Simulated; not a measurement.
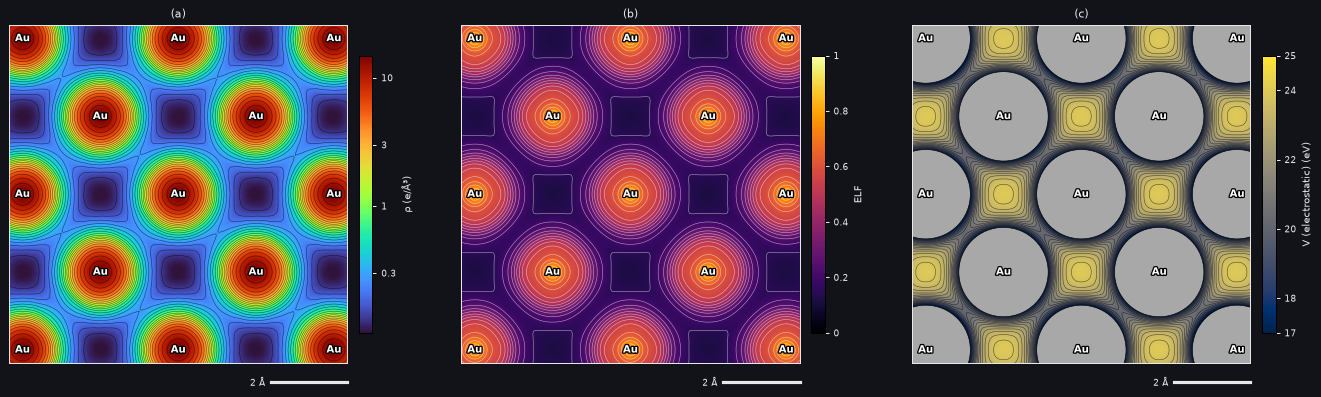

The picture shows: Au. (a) valence charge density (pseudo); (b) electron localisation function; (c) electrostatic potential energy of an electron on the (010) plane of the conventional cell. Grey discs cover the atomic cores in the potential map.

Space group Fm-3m; computed pressure about 6 GPa in this cell.

Theory: Kohn-Sham DFT of a periodic cell, r2SCAN50, built-in PAW.

In a PAW calculation such maps are meaningful between the atoms, not at the nuclei.

Input

```
crystal:
  lattice:
    - [0.0, 2.035, 2.035]
    - [2.035, 0.0, 2.035]
    - [2.035, 2.035, 0.0]
  atoms:
    - { symbol: Au, position: [0.0, 0.0, 0.0] }
hamiltonian:
  xc: r2scan50
  pseudopotentials: { kind: paw }
kpoints:
  mp_grid: { grid: [6, 6, 6] }
scf:
  occupations: { method: fermi_dirac, width: 0.05 }
output:
  forces: true
  stress: true
  eigenvalues: true
  write_density: true
  write_potential: true
  elf: true
  volumetric_format: npy
```

Run with:

```sh
dft run input.yaml --threads 2 --pin off --max-ram 5632MiB --backend cpu --events-out ev --progress --plain --runs-dir out
```

Below, planes, directions and counts refer to the conventional cell (a = 4.07 Å, b = 4.07 Å, c = 4.07 Å, α = 90.00°, β = 90.00°, γ = 90.00°).

### Read the bonding off the picture.

The section cuts through Au sites.
Au–Au (2.88 Å): ρ at the midpoint is about 0.27 e/Å³; the ELF is about 0.15 at the midpoint; no localised pair shows between them.
Between the atoms the lowest density in this plane is 0.1 e/Å³.
The features right at Au lie inside the PAW spheres, where the map follows smoothed inner orbitals and isn't to be read closely.
Outside the cores the potential energy rises away from the atoms and is highest about 2.0 Å from the nearest atoms; its zero is arbitrary.

### Does the calculation give a band gap?

It is gapless in this calculation (a metal or semimetal).

The r2SCAN50 single point behind this took 9.6 s of wall time on 2 threads of Arm Neoverse V1, with a peak memory of 0.66 GiB. The host was shared, and the program was a development build.
